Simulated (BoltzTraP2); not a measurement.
# SiC: S against the chemical potential

Moissanite 3C (SiC), cubic, space group F4̄3m (No. 216), with a = 4.358 Å. Bands from the unnamed code with PBE, interpolated and summed by BoltzTraP2 with a constant relaxation time.

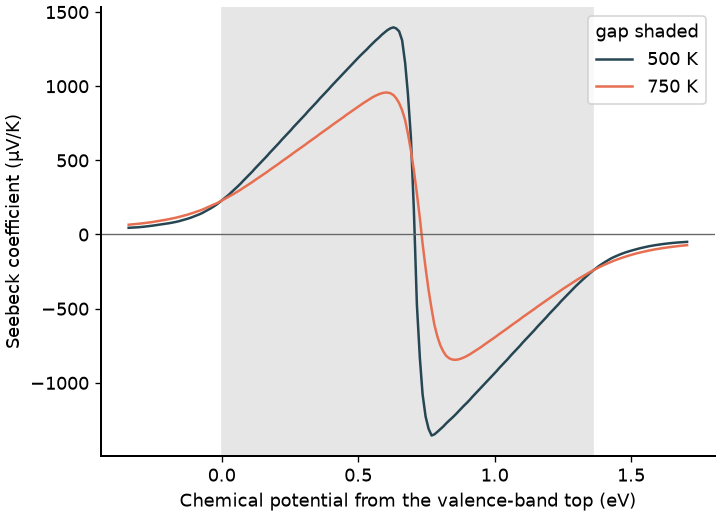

At 500 K S reaches 1396 µV/K on the hole side of the gap and −1356 µV/K on the electron side. It passes through zero at 0.71 eV, where the parts of holes and electrons cancel, close to the middle of the gap. The rule of Goldsmid and Sharp, E_g ≈ 2e|S|T at the largest |S|, gives 1.40 eV; the gap of these bands is 1.36 eV. PBE tends to make gaps too small, and the peaks with them.

Unless a measurement is named, the values are calculated.

Wall times in the study that this comes from, which may hold more runs than are used here (PBE, SiC, 2 atoms), all on 4 threads of Arm Neoverse V1, shared host:

| program | run | k-mesh | cutoff | dense mesh | wall time |
| --- | --- | --- | --- | --- | --- |
| unnamed code | SCF | 10×10×10 | 420 eV | – | 0.51 s |
| unnamed code | SCF, dense-mesh levels and bands, from a saved state | 10×10×10 | 420 eV | 24×24×24 | 2.3 s |
| BoltzTraP2 | BoltzTraP2 interpolation and integration | – | – | 24×24×24 | 8.1 s |
